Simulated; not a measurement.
# Density of states of AgBr by r²SCAN and RPBE

AgBr in the cubic space group Fm3̄m; a = 5.740 Å. The same cell was run with r²SCAN and RPBE. Each set counts from its own valence-band top. Curves are smoothed (Gaussian, σ = 0.1 eV).

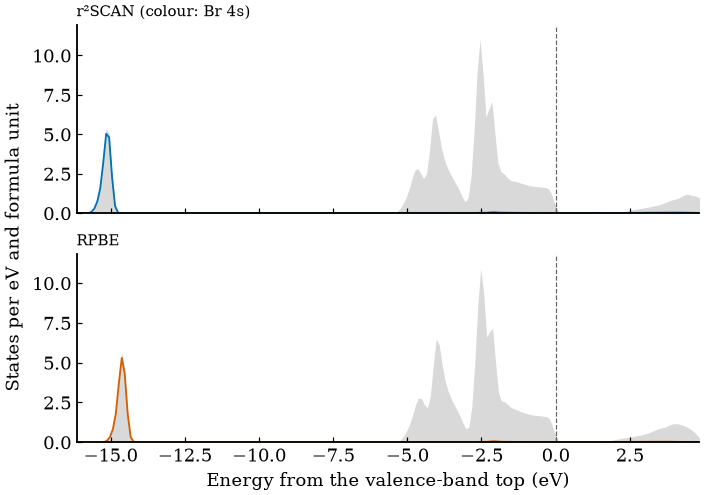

Means are taken over the group of filled bands that holds most of a shell.

| level | gap (eV) | mean energy of filled Br 4s (eV) | mean energy of filled Br 4p (eV) | mean energy of filled Ag 4d (eV) |
| --- | --- | --- | --- | --- |
| r²SCAN | 1.29 | −15.15 | −3.00 | −2.58 |
| RPBE | 0.84 | −14.64 | −2.93 | −2.56 |

The gap is 0.45 eV wider with r²SCAN. Counted from the valence-band top, the filled Br 4s states lie at −14.64 eV on average with RPBE and at −15.15 eV with r²SCAN.

Values given without a source come from calculations.

What the underlying runs cost (SCF, bands and DOS, AgBr, 2 atoms, k-mesh 8×8×8, dense mesh 14×14×14), all on 2 threads of Intel Xeon 6975P-C (Granite Rapids), shared host:

| level | cutoff | wall time |
| --- | --- | --- |
| r2SCAN, spin-polarised | 500 eV | 9.1 s |
| RPBE, spin-polarised | 420 eV | 4.1 s |
